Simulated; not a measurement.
**Geometry relaxation, with input and output: Si (part 1 of 2)**

The run: geometry relaxation of Si (P-43m, 12 atoms in the cell). Method and program: DFT, PBE, plane waves, PAW, no spin polarisation.

The structure was made by a generator, so it may or may not be a known phase. Figures and captions count atoms from 1; the log counts them from 0 in places.

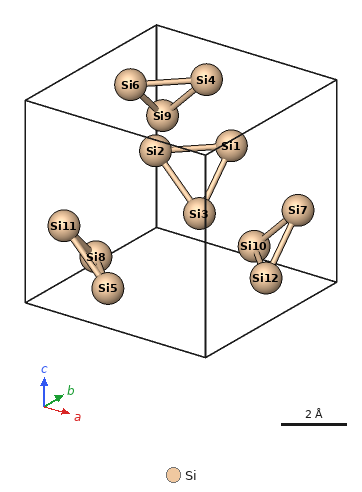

The starting structure (ball-and-stick view of the cell of the calculation, seen at an oblique angle; atoms are numbered from 1 in the order of the input). Near neighbours in the crystal (not all of them lie inside the picture): Si has 5 Si at 2.38 to 2.51 Å.

The input
```yaml
crystal:
  lattice:
    - [6.9134216225, 0.0, 0.0]
    - [0.0, 6.9134216225, 0.0]
    - [0.0, 0.0, 6.9134216225]
  atoms:
    - { symbol: Si, position: [0.8759149501, 0.3678117796, 0.8759149501] }
    - { symbol: Si, position: [0.6321882204, 0.1240850499, 0.8759149501] }
    - { symbol: Si, position: [0.8759149501, 0.1240850499, 0.6321882204] }
    - { symbol: Si, position: [0.3678117796, 0.8759149501, 0.8759149501] }
    - { symbol: Si, position: [0.3678117796, 0.1240850499, 0.1240850499] }
    - { symbol: Si, position: [0.1240850499, 0.6321882204, 0.8759149501] }
    - { symbol: Si, position: [0.8759149501, 0.8759149501, 0.3678117796] }
    - { symbol: Si, position: [0.1240850499, 0.3678117796, 0.1240850499] }
    - { symbol: Si, position: [0.1240850499, 0.8759149501, 0.6321882204] }
    - { symbol: Si, position: [0.6321882204, 0.8759149501, 0.1240850499] }
    - { symbol: Si, position: [0.1240850499, 0.1240850499, 0.3678117796] }
    - { symbol: Si, position: [0.8759149501, 0.6321882204, 0.1240850499] }
basis:
  ecutwfc: 420
kpoints:
  mp_grid: { grid: [6, 6, 6], shift: [0.5, 0.5, 0.5] }
hamiltonian:
  xc: pbe
scf:
  occupations: { method: gaussian, width: 0.001 }
output:
  forces: true
  eigenvalues: true
  stress: true
relax:
  adjacent_minimum: "off"
  f_tol: 0.01
  max_steps: 80
  cell: { stress_tol: 0.05 }
```

Machine: 1 thread of Arm Neoverse V2, 24 GiB of memory available, shared host.

Command:
```bash
dft run input.yaml --threads 1 --pin off --max-ram 2560MiB --backend cpu --events-out ev --progress --plain --runs-dir out
```

The program's output
```
Engine: dft, aarch64-unknown-linux-gnu
Pseudopotentials: kind: paw
Pseudopotential: Si, paw, valence charge 4, recommended cutoff 420 eV (normal), Si.paw
Functional definition: PBE
  parameter kappa = 0.804
  parameter beta = 0.06672455060314922
  exchange = pbe_x(kappa = kappa, mu = beta*pi^2/3)
  correlation = pbe_c(beta = beta)
Crystal: 12 atoms, lattice volume = 330.430 Å³
Basis set: ecut = 420 eV, 6451 PW (Γ), exchange–correlation on 96×96×96 points (8 copies of the dense FFT grid, shifted against one another)
Bands: 36, of which v1, the nominal top of the filled ones, is band 24 counted from 1 (23 counted from 0)
Symmetry: 24 space group operations
Space group: P-43m (ITA 215), of the structure as read, at distance tolerance 6.9e-5 Å
k-points: 10 of 216 (time reversal used)
Non-local potential: Si, projectors of the file, l = 0: 2, l = 1: 2, l = 2: 2
PAW form: soft (Blöchl's): semilocal exchange-correlation on the pseudo side does not see the compensation charge
PAW one-centre angular grid: Si, 110 points (default); XC on 64 Gauss nodes
Initial density: superposition of atomic densities (neutral atoms: chi_scale 0, normalization atom), corrected by the library's trained network
Initial wavefunctions: pseudopotential atomic-orbital guess
Functional: x = pbe(κ = 0.804, μ = 0.2195149727645171), c = pbe(β = 0.06672455060314922)
SCF iter   1: F=—  HF=-7620.353646 eV  |F-HF|=—  |Δ(HF+E_count)|=         —  Δρ=4.95e-3  dr2=1.72e-1  ethr=1.77e-3  ⟨swp⟩=8.5  Hψ=2142  notcnv=0  defer=9
preconditioner: auto → LDOS  [insulator: Δε(μ)=0.017 eV  Ē_g=7.056 eV  σ=0.001 eV  W_gap=0.83  n_scr=32 (ndim 8)  ℏωp=14.2 eV  f_vac=0.078  D(μ)=157.04/eV (n_scr^D=4456)  ε∞_Penn≈5.0  β→1.0]
SCF iter   2: F=—  HF=-7620.244631 eV  |F-HF|=—  |Δ(HF+E_count)|=   1.09e-1  Δρ=4.60e-3  dr2=3.74e-2  ethr=3.59e-4  ⟨swp⟩=2.3  Hψ=634  notcnv=0  defer=47
SCF iter   3: F=—  HF=-7620.290062 eV  |F-HF|=—  |Δ(HF+E_count)|=   4.54e-2  Δρ=3.08e-3  dr2=2.89e-2  ethr=7.79e-5  ⟨swp⟩=3.0  Hψ=576  notcnv=0  defer=47
SCF iter   4: F=—  HF=-7620.310686 eV  |F-HF|=—  |Δ(HF+E_count)|=   2.06e-2  Δρ=1.59e-3  dr2=5.48e-3  ethr=6.01e-5  ⟨swp⟩=2.8  Hψ=567  notcnv=0  defer=47
SCF iter   5: F=—  HF=-7620.316205 eV  |F-HF|=—  |Δ(HF+E_count)|=   5.52e-3  Δρ=8.80e-4  dr2=1.65e-3  ethr=1.14e-5  ⟨swp⟩=3.0  Hψ=609  notcnv=0  defer=47
SCF iter   6: F=—  HF=-7620.317807 eV  |F-HF|=—  |Δ(HF+E_count)|=   1.60e-3  Δρ=4.99e-4  dr2=7.53e-4  ethr=3.44e-6  ⟨swp⟩=2.8  Hψ=542  notcnv=0  defer=47
SCF iter   7: F=—  HF=-7620.318024 eV  |F-HF|=—  |Δ(HF+E_count)|=   2.17e-4  Δρ=3.26e-4  dr2=1.76e-4  ethr=1.57e-6  ⟨swp⟩=2.7  Hψ=571  notcnv=0  defer=47
SCF iter   8: F=—  HF=-7620.318425 eV  |F-HF|=—  |Δ(HF+E_count)|=   4.01e-4  Δρ=1.80e-4  dr2=4.57e-5  ethr=3.67e-7  ⟨swp⟩=2.8  Hψ=639  notcnv=0  defer=47
SCF iter   9: F=—  HF=-7620.318559 eV  |F-HF|=—  |Δ(HF+E_count)|=   1.35e-4  Δρ=8.65e-5  dr2=8.74e-6  ethr=9.53e-8  ⟨swp⟩=2.6  Hψ=651  notcnv=0  defer=47
SCF iter  10: F=—  HF=-7620.318588 eV  |F-HF|=—  |Δ(HF+E_count)|=   2.90e-5  Δρ=4.37e-5  dr2=2.17e-6  ethr=1.82e-8  ⟨swp⟩=2.0  Hψ=620  notcnv=0  defer=47
SCF iter  11: F=—  HF=-7620.318595 eV  |F-HF|=—  |Δ(HF+E_count)|=   6.47e-6  Δρ=2.03e-5  dr2=4.37e-7  ethr=4.52e-9  ⟨swp⟩=2.0  Hψ=615  notcnv=0  defer=47
SCF iter  12: F=—  HF=-7620.318596 eV  |F-HF|=—  |Δ(HF+E_count)|=   1.94e-6  Δρ=1.06e-5  dr2=1.34e-7  ethr=9.11e-10  ⟨swp⟩=2.0  Hψ=587  notcnv=0  defer=47
SCF iter  13: F=-7620.318597 eV  HF=-7620.318597 eV  |F-HF|=1.25e-7  |Δ(HF+E_count)|=   5.11e-7  Δρ=4.56e-6  dr2=3.09e-8  ethr=2.08e-10  ⟨swp⟩=14.8  Hψ=1943  notcnv=0
SCF 1 converged in 13 iterations: F = -7620.318597 eV  dr2 = 3.09e-8
  greatest PAW one-centre occupation: 0.663 electrons in one spin orbital (limit 2), on the Si atom at site 9 (counted from 0), in its partial waves of l = 0
relax step   1: F+E_penalty+E_count = -7620.31859709 eV  Δ(F+E_penalty+E_count) = +0.000e0 eV  max|allowed force component| = 3.337e-2 eV/Å  Δτ_max = 0.0000 Å  P = +0.147 GPa  Ω = 330.430 Å³  (13 SCF iters, dr2 threshold 1.00e-7 eV, accepted)
Crystal: 12 atoms, lattice volume = 331.329 Å³
Initial density: handed on by an earlier stage of this run
Initial wavefunctions: those handed on with the density
iter 1 solved again at ethr=3.43e-7 eV; its pass at ethr=3.10e-3 eV (dr2=1.64e-4 eV) is discarded
SCF iter   1: F=—  HF=-7620.319675 eV  |F-HF|=—  |Δ(HF+E_count)|=         —  Δρ=1.70e-4  dr2=2.01e-4  ethr=3.43e-7  ⟨swp⟩=6.9  Hψ=1836  notcnv=0
preconditioner: auto → LDOS  [insulator: Δε(μ)=0.006 eV  Ē_g=7.053 eV  σ=0.001 eV  W_gap=0.83  n_scr=32 (ndim 8)  ℏωp=14.1 eV  f_vac=0.083  D(μ)=157.04/eV (n_scr^D=4456)  ε∞_Penn≈5.0  β→1.0]
SCF iter   2: F=—  HF=-7620.319485 eV  |F-HF|=—  |Δ(HF+E_count)|=   1.90e-4  Δρ=1.83e-4  dr2=5.73e-5  ethr=3.43e-7  ⟨swp⟩=3.5  Hψ=711  notcnv=0
SCF iter   3: F=—  HF=-7620.319589 eV  |F-HF|=—  |Δ(HF+E_count)|=   1.05e-4  Δρ=1.19e-4  dr2=4.01e-5  ethr=1.19e-7  ⟨swp⟩=2.0  Hψ=480  notcnv=0
SCF iter   4: F=—  HF=-7620.319625 eV  |F-HF|=—  |Δ(HF+E_count)|=   3.55e-5  Δρ=5.81e-5  dr2=6.48e-6  ethr=8.35e-8  ⟨swp⟩=3.7  Hψ=730  notcnv=0
SCF iter   5: F=—  HF=-7620.319636 eV  |F-HF|=—  |Δ(HF+E_count)|=   1.13e-5  Δρ=2.18e-5  dr2=1.64e-6  ethr=1.35e-8  ⟨swp⟩=2.1  Hψ=655  notcnv=0
SCF iter   6: F=—  HF=-7620.319638 eV  |F-HF|=—  |Δ(HF+E_count)|=   2.19e-6  Δρ=1.14e-5  dr2=3.55e-7  ethr=3.41e-9  ⟨swp⟩=2.4  Hψ=668  notcnv=0
SCF iter   7: F=—  HF=-7620.319639 eV  |F-HF|=—  |Δ(HF+E_count)|=   6.53e-7  Δρ=7.09e-6  dr2=1.48e-7  ethr=7.39e-10  ⟨swp⟩=2.1  Hψ=635  notcnv=0
SCF iter   8: F=-7620.319639 eV  HF=-7620.319639 eV  |F-HF|=9.12e-8  |Δ(HF+E_count)|=   8.86e-8  Δρ=5.26e-6  dr2=5.11e-8  ethr=1.45e-10  ⟨swp⟩=6.2  Hψ=1485  notcnv=0
SCF 2 converged in 8 iterations: F = -7620.319639 eV  dr2 = 5.11e-8
  greatest PAW one-centre occupation: 0.663 electrons in one spin orbital (limit 2), on the Si atom at site 8 (counted from 0), in its partial waves of l = 0
relax step   2: F+E_penalty+E_count = -7620.31963929 eV  Δ(F+E_penalty+E_count) = -1.042e-3 eV  max|allowed force component| = 1.814e-2 eV/Å  Δτ_max = 0.0025 Å  P = +0.061 GPa  Ω = 331.329 Å³  energy of the carried Pulay correction = -7.854e-5 eV  (8 SCF iters, dr2 threshold 6.96e-8 eV, accepted)
Crystal: 12 atoms, lattice volume = 332.232 Å³
iter 1 solved again at ethr=4.80e-7 eV; its pass at ethr=3.10e-3 eV (dr2=2.30e-4 eV) is discarded
SCF iter   1: F=—  HF=-7620.320051 eV  |F-HF|=—  |Δ(HF+E_count)|=         —  Δρ=2.23e-4  dr2=2.92e-4  ethr=4.80e-7  ⟨swp⟩=7.2  Hψ=1897  notcnv=0
preconditioner: auto → LDOS  [insulator: Δε(μ)=0.009 eV  Ē_g=7.048 eV  σ=0.001 eV  W_gap=0.83  n_scr=32 (ndim 8)  ℏωp=14.1 eV  f_vac=0.086  D(μ)=157.04/eV (n_scr^D=4384)  ε∞_Penn≈5.0  β→1.0]
SCF iter   2: F=—  HF=-7620.319757 eV  |F-HF|=—  |Δ(HF+E_count)|=   2.94e-4  Δρ=2.37e-4  dr2=8.38e-5  ethr=4.80e-7  ⟨swp⟩=3.1  Hψ=710  notcnv=0
SCF iter   3: F=—  HF=-7620.319945 eV  |F-HF|=—  |Δ(HF+E_count)|=   1.87e-4  Δρ=1.58e-4  dr2=6.43e-5  ethr=1.75e-7  ⟨swp⟩=2.2  Hψ=498  notcnv=0
SCF iter   4: F=—  HF=-7620.319999 eV  |F-HF|=—  |Δ(HF+E_count)|=   5.46e-5  Δρ=8.00e-5  dr2=1.24e-5  ethr=1.34e-7  ⟨swp⟩=3.8  Hψ=725  notcnv=0
SCF iter   5: F=—  HF=-7620.320008 eV  |F-HF|=—  |Δ(HF+E_count)|=   8.62e-6  Δρ=2.78e-5  dr2=2.54e-6  ethr=2.59e-8  ⟨swp⟩=2.7  Hψ=667  notcnv=0
SCF iter   6: F=—  HF=-7620.320012 eV  |F-HF|=—  |Δ(HF+E_count)|=   3.90e-6  Δρ=1.52e-5  dr2=5.97e-7  ethr=5.29e-9  ⟨swp⟩=2.6  Hψ=684  notcnv=0
SCF iter   7: F=—  HF=-7620.320013 eV  |F-HF|=—  |Δ(HF+E_count)|=   9.39e-7  Δρ=9.81e-6  dr2=2.27e-7  ethr=1.24e-9  ⟨swp⟩=2.2  Hψ=648  notcnv=0
SCF iter   8: F=—  HF=-7620.320013 eV  |F-HF|=—  |Δ(HF+E_count)|=   2.22e-7  Δρ=6.63e-6  dr2=8.37e-8  ethr=4.74e-10  ⟨swp⟩=2.7  Hψ=619  notcnv=0
SCF iter   9: F=-7620.320013 eV  HF=-7620.320013 eV  |F-HF|=4.49e-8  |Δ(HF+E_count)|=   1.12e-7  Δρ=3.49e-6  dr2=1.92e-8  ethr=4.29e-11  ⟨swp⟩=4.0  Hψ=1587  notcnv=0
SCF 3 converged in 9 iterations: F = -7620.320013 eV  dr2 = 1.92e-8
  greatest PAW one-centre occupation: 0.663 electrons in one spin orbital (limit 2), on the Si atom at site 11 (counted from 0), in its partial waves of l = 0
relax step   3: F+E_penalty+E_count = -7620.32001328 eV  Δ(F+E_penalty+E_count) = -3.740e-4 eV  max|allowed force component| = 9.808e-4 eV/Å  Δτ_max = 0.0038 Å  P = +0.006 GPa  Ω = 332.232 Å³  energy of the carried Pulay correction = -1.571e-4 eV  (9 SCF iters, dr2 threshold 2.06e-8 eV, accepted)
Initial wavefunctions: pseudopotential atomic-orbital guess (no wavefunctions were taken with the density)
iter 1 solved again at ethr=7.68e-7 eV; its pass at ethr=3.10e-3 eV (dr2=3.68e-4 eV) is discarded
SCF iter   1: F=—  HF=-7620.320128 eV  |F-HF|=—  |Δ(HF+E_count)|=         —  Δρ=4.66e-6  dr2=2.38e-8  ethr=7.68e-7  ⟨swp⟩=7.0  Hψ=3351  notcnv=0
eigensolver tolerance schedule: the retry pair's looser diagonalisation over-reported the residual by 15479.43 of it (diagonalisation noise at an unbounded share of the residual, at the tolerance the schedule requests for it); recorded, not acted on — ethr = c·dr2/N_el stays at c = 1.0e-1
preconditioner: auto → LDOS  [insulator: Δε(μ)=0.009 eV  Ē_g=7.049 eV  σ=0.001 eV  W_gap=0.83  n_scr=32 (ndim 8)  ℏωp=14.1 eV  f_vac=0.085  D(μ)=157.04/eV (n_scr^D=4384)  ε∞_Penn≈5.0  β→1.0]
SCF iter   2: F=—  HF=-7620.320164 eV  |F-HF|=—  |Δ(HF+E_count)|=   3.68e-5  Δρ=3.22e-6  dr2=1.87e-8  ethr=4.96e-11  ⟨swp⟩=4.2  Hψ=1154  notcnv=0
SCF iter   3: F=—  HF=-7620.320164 eV  |F-HF|=—  |Δ(HF+E_count)|=   8.35e-9  Δρ=2.52e-6  dr2=1.17e-8  ethr=3.90e-11  ⟨swp⟩=1.0  Hψ=360  notcnv=0
SCF iter   4: F=—  HF=-7620.320164 eV  |F-HF|=—  |Δ(HF+E_count)|=   7.89e-9  Δρ=1.89e-6  dr2=6.06e-9  ethr=2.44e-11  ⟨swp⟩=2.7  Hψ=608  notcnv=0
SCF iter   5: F=—  HF=-7620.320164 eV  |F-HF|=—  |Δ(HF+E_count)|=   5.67e-9  Δρ=9.51e-7  dr2=2.00e-9  ethr=1.26e-11  ⟨swp⟩=2.1  Hψ=577  notcnv=0
SCF iter   6: F=—  HF=-7620.320164 eV  |F-HF|=—  |Δ(HF+E_count)|=   1.95e-9  Δρ=5.31e-7  dr2=4.41e-10  ethr=4.17e-12  ⟨swp⟩=3.0  Hψ=637  notcnv=0
SCF iter   7: F=-7620.320164 eV  HF=-7620.320164 eV  |F-HF|=1.28e-10  |Δ(HF+E_count)|=   1.19e-9  Δρ=2.12e-7  dr2=1.18e-10  ethr=1.00e-12  ⟨swp⟩=3.9  Hψ=1499  notcnv=0
SCF 4 converged in 7 iterations: F = -7620.320164 eV  dr2 = 1.18e-10
  greatest PAW one-centre occupation: 0.663 electrons in one spin orbital (limit 2), on the Si atom at site 4 (counted from 0), in its partial waves of l = 0
relax step   4: F+E_penalty+E_count = -7620.32016449 eV  Δ(F+E_penalty+E_count) = -1.512e-4 eV  max|allowed force component| = 9.893e-4 eV/Å  Δτ_max = 0.0000 Å  P = +0.007 GPa  Ω = 332.232 Å³  stress off target by 7.37e-3 GPa  SCF on the basis re-selected at this cell (its energy is not comparable with the rows above)  (7 SCF iters)
```

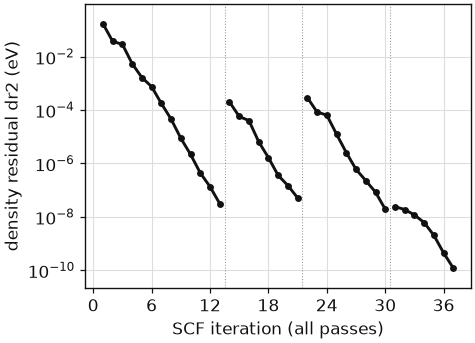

Convergence of the self-consistent field: density residual dr2 against the SCF iteration. The dotted lines part the SCF passes of the relaxation: geometry steps, rejected trials and re-solves on a re-selected basis. The passes take 13, 8, 9 and 7 iterations.

Run time: the run behind this (12 atoms in its input) took 49 s of wall time on one thread of Arm Neoverse V2. The machine was shared, so the time is rough. The program was a development build.
